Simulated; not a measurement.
## V_Zr in BaZrO3 (I4/mcm), charge −1

Aim: the structure, spin and electronic states of V_Zr in BaZrO3 (I4/mcm) with charge −1. The model is a cell of 40 host atoms with 1 Zr taken out.

Main program and level: unnamed code; plane-wave PAW DFT, PBEsol; relaxation and single points of a defect supercell at fixed charge in a uniform background.

## (1) The starting structure

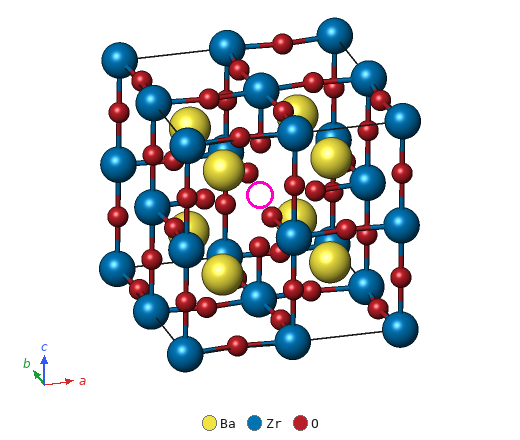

The cell as given, slightly off an axis (barium yellow, zirconium blue, oxygen red). A ring marks the centre wherever it is empty. Some periodic images of atoms are drawn too.

The cell holds 39 atoms: 8 Ba, 7 Zr and 24 O. Cell: a = 8.340 Å, b = 8.340 Å, c = 8.380 Å, α = 90.0°, β = 90.0°, γ = 90.0°. It derives from BaZrO3 (space group I4/mcm). Nearest the centre at fractional (0.500, 0.500, 0.500): O31 at 2.09 Å, O24 at 2.09 Å, O37 at 2.09 Å, O34 at 2.09 Å, O19 at 2.10 Å, O23 at 2.10 Å, Ba1 at 3.62 Å, Ba2 at 3.62 Å. The cell carries charge −1.

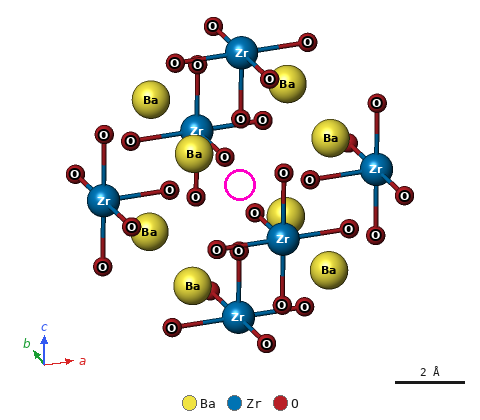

The atoms within 5 Å of the centre. A ring marks the centre wherever it is empty.

Known beforehand: the electronic dielectric constant, (4.93, 4.93, 4.98), and the static one, (57.05, 57.05, 52.85), computed on the host (DFPT, PBEsol).

The cell's shortest repeat is 8.3 Å.

Spin is on, and the cell's moment is fixed at 3 μB.

## (2) Relaxation, PBEsol

Each atom starts 0.05 Å or so off its site in a random direction: a symmetric start keeps its symmetry, and would miss off-centre moves and Jahn–Teller distortions. Forces are taken at one point at (¼, ¼, ¼). The cell holds 1 electron more than the neutral one, with a uniform background that keeps it neutral on the whole. The moment is locked at 3 μB to get this spin state; other moments, where tried, are runs of their own.

Input file qm1_M3.relax/input.yaml:

```yaml
crystal:
  lattice:
    - [5.89717404, 5.89717404, 0.0]
    - [-5.89717404, 5.89717404, 0.0]
    - [0.0, 0.0, 8.38024831]
  atoms:
    - { symbol: Ba, position: [0.25, 0.25, 0.25] }
    - { symbol: Ba, position: [0.25, 0.75, 0.75] }
    - { symbol: Ba, position: [0.75, 0.25, 0.75] }
    - { symbol: Ba, position: [0.75, 0.75, 0.25] }
    - { symbol: Ba, position: [0.25, 0.25, 0.75] }
    - { symbol: Ba, position: [0.25, 0.75, 0.25] }
    - { symbol: Ba, position: [0.75, 0.25, 0.25] }
    - { symbol: Ba, position: [0.75, 0.75, 0.75] }
    - { symbol: Zr, position: [0.0, 0.0, 0.0] }
    - { symbol: Zr, position: [0.0, 0.5, 0.5] }
    - { symbol: Zr, position: [0.5, 0.0, 0.5] }
    - { symbol: Zr, position: [0.5, 0.5, 0.0] }
    - { symbol: Zr, position: [0.0, 0.0, 0.5] }
    - { symbol: Zr, position: [0.0, 0.5, 0.0] }
    - { symbol: Zr, position: [0.5, 0.0, 0.0] }
    - { symbol: O, position: [0.0, 0.0, 0.75] }
    - { symbol: O, position: [0.0, 0.5, 0.25] }
    - { symbol: O, position: [0.5, 0.0, 0.25] }
    - { symbol: O, position: [0.5, 0.5, 0.75] }
    - { symbol: O, position: [0.0, 0.0, 0.25] }
    - { symbol: O, position: [0.0, 0.5, 0.75] }
    - { symbol: O, position: [0.5, 0.0, 0.75] }
    - { symbol: O, position: [0.5, 0.5, 0.25] }
    - { symbol: O, position: [0.47605653, 0.25, 0.5] }
    - { symbol: O, position: [0.47605653, 0.75, 0.0] }
    - { symbol: O, position: [0.97605653, 0.25, 0.0] }
    - { symbol: O, position: [0.97605653, 0.75, 0.5] }
    - { symbol: O, position: [0.02394347, 0.25, 0.5] }
    - { symbol: O, position: [0.02394347, 0.75, 0.0] }
    - { symbol: O, position: [0.52394347, 0.25, 0.0] }
    - { symbol: O, position: [0.52394347, 0.75, 0.5] }
    - { symbol: O, position: [0.25, 0.47605653, 0.0] }
    - { symbol: O, position: [0.25, 0.97605653, 0.5] }
    - { symbol: O, position: [0.75, 0.47605653, 0.5] }
    - { symbol: O, position: [0.75, 0.97605653, 0.0] }
    - { symbol: O, position: [0.25, 0.02394347, 0.0] }
    - { symbol: O, position: [0.25, 0.52394347, 0.5] }
    - { symbol: O, position: [0.75, 0.02394347, 0.5] }
    - { symbol: O, position: [0.75, 0.52394347, 0.0] }
  host:
    repeats: [1, 1, 1]
    atoms:
      - { symbol: Ba, position: [0.25, 0.25, 0.25] }
      - { symbol: Ba, position: [0.25, 0.75, 0.75] }
      # ... 38 more atoms of the perfect host
total_charge: -1
basis:
  ecutwfc: 420
  xc_grid: 2
hamiltonian:
  xc: pbesol
kpoints:
  mp_grid: { grid: [1, 1, 1], shift: [0.25, 0.25, 0.25] }
magnetization:
  spin_polarized: true
  initial_magnetization: 3
  spin_locking: { lock_magnetization: hard }
scf:
  occupations: { method: fixed }
  max_iter: 100
output:
  forces: true
  charged_corrections:
    epsilon: [4.93, 4.93, 4.98]
    static_epsilon: [57.05, 57.05, 52.85]
    defect_position: [0.5, 0.5, 0.5]
relax:
  f_tol: 0.02
  max_steps: 80
  random_displacement: { amplitude: 0.05, seed: 619 }
checkpoint:
  write: "../qm1_M3.relax.run"
  compress: false
  write_wavefunctions: true
  write_every: 100000
```

Run with:

```console
$ dft run input.yaml --threads 4 --pin off --max-ram 6594MiB --backend cpu --events-out ev --progress --plain --runs-dir out
```

Numbers of over 12 decimals in the logs are rounded to 6 here.

What it wrote:

```text
[... repeated set-up lines and file paths are left out, and long positions are rounded to six places ...]
Engine: dft, x86_64-unknown-linux-gnu
Pseudopotentials: kind: paw
Pseudopotential: Ba, paw, valence charge 10, recommended cutoff 420 eV (normal), Ba.paw
Pseudopotential: Zr, paw, valence charge 12, recommended cutoff 420 eV (normal), Zr.paw
Pseudopotential: O, paw, valence charge 6, recommended cutoff 420 eV (normal), O.paw
Functional definition: PBEsol
  exchange = pbesol_x
  correlation = pbesol_c
Crystal: 39 atoms, lattice volume = 582.874 Å³
Basis set: ecut = 420 eV, 11397 PW (Γ), exchange–correlation on 120×120×120 points (8 copies of the dense FFT grid, shifted against one another)
Bands: 195, of which v1, the nominal top of the filled ones, is band 155 counted from 1 (154 counted from 0)
Symmetry: 1 space group operations
k-points: 1
Non-local potential: Ba, projectors of the file, l = 0: 3, l = 1: 2, l = 2: 2, l = 3: 2
Non-local potential: Zr, projectors of the file, l = 0: 3, l = 1: 2, l = 2: 2, l = 3: 2
Non-local potential: O, projectors of the file, l = 0: 2, l = 1: 2, l = 2: 1
PAW form: soft (Blöchl's): semilocal exchange-correlation on the pseudo side does not see the compensation charge
PAW frozen core: Ba, regenerated for the run's functional, and the local potential with it (the file was generated under x = pbe(κ = 0.804, μ = 0.219515), c = pbe(β = 0.066725))
PAW frozen core: Zr, regenerated for the run's functional, and the local potential with it (the file was generated under x = pbe(κ = 0.804, μ = 0.219515), c = pbe(β = 0.066725))
PAW frozen core: O, regenerated for the run's functional, and the local potential with it (the file was generated under x = pbe(κ = 0.804, μ = 0.219515), c = pbe(β = 0.066725))
PAW one-centre angular grid: Ba, 194 points (default); XC on 64 Gauss nodes
PAW one-centre angular grid: Zr, 590 points (default); XC on 64 Gauss nodes
PAW one-centre angular grid: O, 110 points (default); XC on 64 Gauss nodes
Initial density: superposition of atomic densities (chi_scale 0.1, normalization cell, long waves kept (reshape's long-wave potential 0.22 eV rms))
Starting moments: Σ|m| = 3 μB on 39 of 39 sites
Initial wavefunctions: pseudopotential atomic-orbital guess
Functional: x = pbesol(κ = 0.804, μ = 0.123457), c = pbesol(β = 0.046)
SCF iter   1: F=—  HF=-89316.323895 eV  |F-HF|=—  |Δ(HF+E_count)|=         —  Δρ=5.31e-2 (↑3.63e-2 ↓5.31e-2)  dr2=4.91e1  dr2_m=1.33e0  M=3.000 μB ∫|m|=3.173 μB  β_m=0.30  ethr=3.10e-3  ⟨swp⟩=5.0  Hψ=1354  notcnv=0  defer=72
preconditioner: auto → Resta (q_TF=auto, 2.454 Å⁻¹)  ε∞=5.0  [insulator: Δε(μ)=0.253 eV  Ē_g=11.785 eV  n_scr=146 (ndim 8)  ℏωp=23.7 eV  f_vac=0.000  ε∞_Penn≈5.0]
spin=Collinear: Resta preconditioning applied to the charge; magnetization (m = ρ↑ − ρ↓) channel mixes plain (no charge-response kernel on spin).
SCF iter   2: F=—  HF=-89309.353015 eV  |F-HF|=—  |Δ(HF+E_count)|=    6.97e0  Δρ=2.29e-2 (↑1.81e-2 ↓2.29e-2)  dr2=6.73e0  dr2_m=8.19e-1  M=3.000 μB ∫|m|=3.189 μB  β_m=0.35  ethr=3.10e-3  ⟨swp⟩=3.0  Hψ=646  notcnv=0  defer=75
SCF iter   3: F=—  HF=-89308.828370 eV  |F-HF|=—  |Δ(HF+E_count)|=   5.25e-1  Δρ=1.49e-2 (↑1.11e-2 ↓1.49e-2)  dr2=3.21e0  dr2_m=3.73e-1  M=3.000 μB ∫|m|=3.221 μB  β_m=0.54  ethr=2.18e-3  ⟨swp⟩=2.0  Hψ=431  notcnv=0  defer=75
SCF iter   4: F=—  HF=-89309.008084 eV  |F-HF|=—  |Δ(HF+E_count)|=   1.80e-1  Δρ=1.92e-2 (↑7.47e-3 ↓1.92e-2)  dr2=4.92e0  dr2_m=2.73e-1  M=3.000 μB ∫|m|=3.291 μB  β_m=0.44  ethr=1.04e-3  ⟨swp⟩=3.0  Hψ=550  notcnv=0  defer=76
SCF iter   5: F=—  HF=-89308.495850 eV  |F-HF|=—  |Δ(HF+E_count)|=   5.12e-1  Δρ=3.35e-3 (↑2.09e-3 ↓3.35e-3)  dr2=1.44e-1  dr2_m=1.11e-2  M=3.000 μB ∫|m|=3.318 μB  β_m=0.50  ethr=1.04e-3  ⟨swp⟩=2.5  Hψ=641  notcnv=0  defer=72
SCF iter   6: F=—  HF=-89308.502565 eV  |F-HF|=—  |Δ(HF+E_count)|=   6.72e-3  Δρ=2.64e-3 (↑1.52e-3 ↓2.64e-3)  dr2=9.88e-2  dr2_m=3.79e-3  M=3.000 μB ∫|m|=3.332 μB  β_m=0.49  ethr=4.67e-5  ⟨swp⟩=2.5  Hψ=537  notcnv=0  defer=77
SCF iter   7: F=—  HF=-89308.500906 eV  |F-HF|=—  |Δ(HF+E_count)|=   1.66e-3  Δρ=1.90e-3 (↑7.72e-4 ↓1.90e-3)  dr2=4.19e-2  dr2_m=3.70e-3  M=3.000 μB ∫|m|=3.336 μB  β_m=0.50  ethr=3.20e-5  ⟨swp⟩=2.5  Hψ=537  notcnv=0  defer=76
SCF iter   8: F=—  HF=-89308.505312 eV  |F-HF|=—  |Δ(HF+E_count)|=   4.41e-3  Δρ=1.66e-3 (↑5.77e-4 ↓1.66e-3)  dr2=3.57e-2  dr2_m=2.32e-3  M=3.000 μB ∫|m|=3.343 μB  β_m=0.37  ethr=1.35e-5  ⟨swp⟩=2.5  Hψ=538  notcnv=0  defer=77
SCF iter   9: F=—  HF=-89308.503723 eV  |F-HF|=—  |Δ(HF+E_count)|=   1.59e-3  Δρ=7.00e-4 (↑2.26e-4 ↓7.00e-4)  dr2=4.64e-3  dr2_m=5.95e-4  M=3.000 μB ∫|m|=3.344 μB  β_m=0.69  ethr=1.15e-5  ⟨swp⟩=2.0  Hψ=370  notcnv=0  defer=73
SCF iter  10: F=—  HF=-89308.504335 eV  |F-HF|=—  |Δ(HF+E_count)|=   6.11e-4  Δρ=7.51e-4 (↑2.07e-4 ↓7.51e-4)  dr2=6.55e-3  dr2_m=5.26e-4  M=3.000 μB ∫|m|=3.345 μB  β_m=0.55  ethr=1.50e-6  ⟨swp⟩=2.0  Hψ=601  notcnv=0  defer=73
SCF iter  11: F=—  HF=-89308.504149 eV  |F-HF|=—  |Δ(HF+E_count)|=   1.86e-4  Δρ=3.40e-4 (↑1.29e-4 ↓3.40e-4)  dr2=1.37e-3  dr2_m=1.09e-4  M=3.000 μB ∫|m|=3.345 μB  β_m=0.47  ethr=1.50e-6  ⟨swp⟩=2.0  Hψ=535  notcnv=0  defer=73
SCF iter  12: F=—  HF=-89308.504156 eV  |F-HF|=—  |Δ(HF+E_count)|=   7.46e-6  Δρ=1.23e-4 (↑4.41e-5 ↓1.23e-4)  dr2=1.31e-4  dr2_m=1.77e-5  M=3.000 μB ∫|m|=3.345 μB  β_m=0.49  ethr=4.44e-7  ⟨swp⟩=2.0  Hψ=536  notcnv=0  defer=73
SCF iter  13: F=—  HF=-89308.504189 eV  |F-HF|=—  |Δ(HF+E_count)|=   3.29e-5  Δρ=1.31e-4 (↑3.94e-5 ↓1.31e-4)  dr2=1.80e-4  dr2_m=1.73e-5  M=3.000 μB ∫|m|=3.346 μB  β_m=0.49  ethr=4.25e-8  ⟨swp⟩=2.0  Hψ=579  notcnv=0  defer=73
SCF iter  14: F=—  HF=-89308.504187 eV  |F-HF|=—  |Δ(HF+E_count)|=   1.67e-6  Δρ=3.10e-5 (↑1.80e-5 ↓3.10e-5)  dr2=8.67e-6  dr2_m=1.32e-6  M=3.000 μB ∫|m|=3.346 μB  β_m=0.59  ethr=3.24e-9  ⟨swp⟩=3.0  Hψ=1252  notcnv=0
SCF iter  15: F=-89308.504188 eV  HF=-89308.504191 eV  |F-HF|=2.63e-6  |Δ(HF+E_count)|=   3.27e-6  Δρ=1.96e-5 (↑8.14e-6 ↓1.96e-5)  dr2=4.08e-6  dr2_m=3.99e-7  M=3.000 μB ∫|m|=3.346 μB  ethr=2.80e-9  ⟨swp⟩=4.0  Hψ=931  notcnv=0
SCF 1 converged in 15 iterations: F = -89308.504188 eV  dr2 = 4.08e-6
  greatest PAW one-centre occupation: 0.996 electrons in one spin orbital (limit 2), on the Zr atom at site 11 (counted from 0), in its partial waves of l = 0
relax step   1: F+E_penalty+E_count = -89308.50418806 eV  Δ(F+E_penalty+E_count) = +0.000e0 eV  max|allowed force component| = 1.667e0 eV/Å  Δτ_max = 0.0000 Å  (15 SCF iters, dr2 threshold 1.00e-5 eV, accepted)
[... the SCF cycles and remarks between the steps are left out from here to the last step ...]
[...]
NSCF: frozen V_eff on 1 k-points
the band table was solved once a step of the walk had ended and its energy, with any forces and stress, was formed, with the checks that follow a solve (1829 applications of the Hamiltonian). They found nothing against the state; [...]
SCF converged after 12 iterations
Stability checked in part: among states of this total moment the steps that led to this state did not find it unstable. No probe was made; neither looks for a lower state of another moment (fixed_total_moment; see scf.lower_state_search)
Magnetization: 3.0000 μB (156.0000 up, 153.0000 down)
Absolute magnetization: 3.3771 μB (∫|ρ↑−ρ↓|, with the PAW one-centre terms)
Spin contamination: 0.0120 ħ² per cell (⟨S²⟩ above its minimum at these occupations)
Per-site moments (μB) at R_I (Å): [(-0.00228931, 1.131816), (-0.001839, 1.138499), (-0.00178137, 1.115687), [... 36 left out ...]
Free energy (F): -89309.971836 eV
Harris-Foulkes:  -89309.971836 eV  (|F-HF|=5.57e-9)
Internal energy: -89309.971836 eV  (E = F + TS)
E sigma→0 (E₀):  -89309.971836 eV
Fermi energy:    8.894792 (↑ 8.830595, ↓ 8.894792) eV
--- Per-component energies (eV) ---
  E_band       = -804.009138
  E_kinetic    = 7916.894374
  E_local      = -15380.099427  (includes V_loc(G=0)·N_el)
  E_nonlocal   = 2169.216653
  E_hartree    = 5451.765063
  E_xc         = -4242.787037
  E_vxc        = -4707.970830  (∫ρ·V_xc dr)
  E_paw        = -65067.301712  (= ΣΔE_a)
  E_vpaw       = -1705.638464  (= ΣTr[D̂ρ^β])
  E_aug_tail   = 0.058631  (compensation charges beyond the density's cutoff)
  E_ewald      = -20160.936799
  E_core_change = 3.218418  (= ΣΔE_core)
  E_smearing   = -0.000000  (= −TS)
  E_closure    = 0.000000  (closes the sum)
  E_deformation_potential = -19.897159  (in the stress; not in F)
  Σ components = -89309.971836   (vs F -89309.971836, Δ=0.00e0)
--- Forces (eV/Å), atoms counted from 1 ---
  atom   1  Ba    -0.00527800    -0.00068396    -0.00223673
  atom   2  Ba    -0.00132788     0.00141886    -0.00222233
  atom   3  Ba    -0.01138167     0.00322184    -0.00141024
  atom   4  Ba    -0.00795516    -0.00393891    -0.00127608
  atom   5  Ba     0.00340150     0.00604848     0.00306058
  atom   6  Ba     0.00922143     0.00552703    -0.00028616
  atom   7  Ba     0.00479400     0.00048166     0.00551745
  atom   8  Ba     0.00799039    -0.00386060     0.00156337
  atom   9  Zr     0.00369990    -0.00001783     0.00048210
  atom  10  Zr    -0.00514793    -0.00051382     0.00040342
  atom  11  Zr     0.00303894    -0.00087773    -0.00798818
  atom  12  Zr    -0.00173801     0.00204418    -0.00893019
  atom  13  Zr    -0.00188174    -0.00013396    -0.00468945
  atom  14  Zr    -0.00383022    -0.00042164    -0.00667222
  atom  15  Zr     0.00249358    -0.00328622    -0.00068833
  atom  16  O     -0.00270570    -0.00124889    -0.01699423
  atom  17  O     -0.00205140     0.00274678    -0.00034658
  atom  18  O     -0.00662828     0.00041753    -0.00408604
  atom  19  O     -0.00292645    -0.00165607     0.00336046
  atom  20  O      0.00145915     0.00243372     0.01607094
  atom  21  O      0.00657281     0.00119096     0.00468023
  atom  22  O      0.00667363     0.00076273     0.00855891
  atom  23  O      0.00405087     0.00002907    -0.00235874
  atom  24  O      0.01488688    -0.00963498     0.00454203
  atom  25  O      0.00162324     0.00221202    -0.00315619
  atom  26  O     -0.00802692     0.01368862    -0.00335978
  atom  27  O      0.00735520    -0.00076218    -0.00764287
  atom  28  O     -0.00069812    -0.00027749     0.00777966
  atom  29  O      0.00624586    -0.01527174     0.00628891
  atom  30  O     -0.00252106    -0.00069837     0.00677310
  atom  31  O     -0.01588879     0.00676735    -0.00113767
  atom  32  O     -0.00444498     0.00244422    -0.00133159
  atom  33  O     -0.01222554    -0.00725012    -0.00262041
  atom  34  O     -0.00124409     0.00526628    -0.00758427
  atom  35  O     -0.01074598    -0.00683456    -0.00889123
  atom  36  O      0.00785816     0.00351639     0.00865417
  atom  37  O     -0.00232506    -0.00863025     0.00793421
  atom  38  O      0.01093209     0.00773977     0.00527885
  atom  39  O      0.00868331    -0.00200426     0.00498423
  max |Σ_I F_I| component: 4.61e-5 eV/Å
--- Charged-cell corrections in eV (Makov–Payne, q = -1.000 e, ε = [57.050, 57.050, 52.850]) ---
  F (periodic)     = -89309.971836  (uncorrected; the corrections below are reported, never added to it)
  E_corr1          = +0.043945  (monopole, q²α_M/2ε̄L, of the cell on which ε is isotropic)
  F Makov-Payne    = -89309.927891  (F + E_corr1; no measured alignment; for a localised charge, not one spread in a band: unchecked)
  no potential alignment in this run, which stands beside a crystal: run the host's input off dft write-host-input, and read the two finished runs by dft place-levels (neither reads a slab, a wire or a sheet, whose cell leaves a vacuum)
--- Band table (eV) ---
  k-point 0 ↑: bands = ["-37.8414", "-37.8260", "-37.8240", "-37.8238", [... 187 left out ...] "16.3193", "16.4358", "16.4706", "16.5868"]
  k-point 0 ↓: bands = ["-37.8452", "-37.8298", "-37.8274", "-37.8272", [... 187 left out ...] "16.3400", "16.4590", "16.4966", "16.6166"]
--- Relaxed structure (9 steps of the walk, 8 accepted, 0 SCFs on fresh bases) ---
  F+E_penalty+E_count = -89309.97183575 eV   max|allowed force component| = 1.699e-2 eV/Å
  atoms:
    - { symbol: Ba, position: [0.259331, 0.259094, 0.257222] }
    - { symbol: Ba, position: [0.261497, 0.738354, 0.738538] }
    - { symbol: Ba, position: [0.740746, 0.259531, 0.740099] }
    - { symbol: Ba, position: [0.740404, 0.740172, 0.259289] }
    - { symbol: Ba, position: [0.259803, 0.259382, 0.738651] }
    - { symbol: Ba, position: [0.259272, 0.739990, 0.257850] }
    - { symbol: Ba, position: [0.738537, 0.261268, 0.259376] }
    - { symbol: Ba, position: [0.740852, 0.740607, 0.740758] }
    - { symbol: Zr, position: [6.075031149330843e-5, -0.000169, -0.001019] }
    - { symbol: Zr, position: [7.97521988533112e-5, 0.499762, 0.498984] }
    - { symbol: Zr, position: [0.500067, -0.000174, 0.498998] }
    - { symbol: Zr, position: [0.500058, 0.499835, -0.001000] }
    - { symbol: Zr, position: [7.46879640794551e-5, -0.000211, 0.498995] }
    - { symbol: Zr, position: [6.223161848492587e-5, 0.499798, -0.001011] }
    - { symbol: Zr, position: [0.500048, -0.000163, -0.001008] }
    - { symbol: O, position: [-0.012422, 0.016675, 0.748636] }
    - { symbol: O, position: [-0.005620, 0.515110, 0.247848] }
    - { symbol: O, position: [0.488934, 0.003633, 0.248034] }
    - { symbol: O, position: [0.497524, 0.504469, 0.761351] }
    - { symbol: O, position: [0.012575, -0.017153, 0.249267] }
    - { symbol: O, position: [0.005584, 0.484512, 0.750029] }
    - { symbol: O, position: [0.511148, -0.003941, 0.749833] }
    - { symbol: O, position: [0.502565, 0.495214, 0.236587] }
    - { symbol: O, position: [0.478306, 0.238830, 0.500745] }
    - { symbol: O, position: [0.469976, 0.751181, 0.003174] }
    - { symbol: O, position: [0.968046, 0.250332, 0.014782] }
    - { symbol: O, position: [0.978672, 0.751084, 0.513805] }
    - { symbol: O, position: [0.021401, 0.248540, 0.484066] }
    - { symbol: O, position: [0.032151, 0.749297, -0.016961] }
    - { symbol: O, position: [0.530106, 0.248484, -0.005361] }
    - { symbol: O, position: [0.521967, 0.760845, 0.497065] }
    - { symbol: O, position: [0.249029, 0.470299, 0.003048] }
    - { symbol: O, position: [0.249564, 0.977639, 0.510402] }
    - { symbol: O, position: [0.761560, 0.480594, 0.504861] }
    - { symbol: O, position: [0.749849, 0.967228, 0.010076] }
    - { symbol: O, position: [0.250317, 0.032500, -0.012203] }
    - { symbol: O, position: [0.238613, 0.518963, 0.493017] }
    - { symbol: O, position: [0.750580, 0.021969, 0.487427] }
    - { symbol: O, position: [0.751048, 0.529420, -0.005183] }
```

It took 74 s on 4 threads of Intel Xeon Platinum 8488C (Sapphire Rapids), shared host; peak memory 1.6 GiB; 4.7 min of CPU time.

(Part 1 of 2 ends here.)

[Logs are printed without paths, hosts, clocks, repeated set-up lines and the standing remarks that a program may print on its own settings, such as how far it seeks lower states.]

[Hosts, paths, dates, database ids (printed as entryN), source tags and the programs' standing remarks are cut or masked in the printed files.]

[A defect's name tells the site on which it was built; relaxed atoms can leave that site.]

[For some hosts the program warned that the k-mesh of the response run may be too coarse for force constants and the static dielectric constant; such warnings are not shown here.]
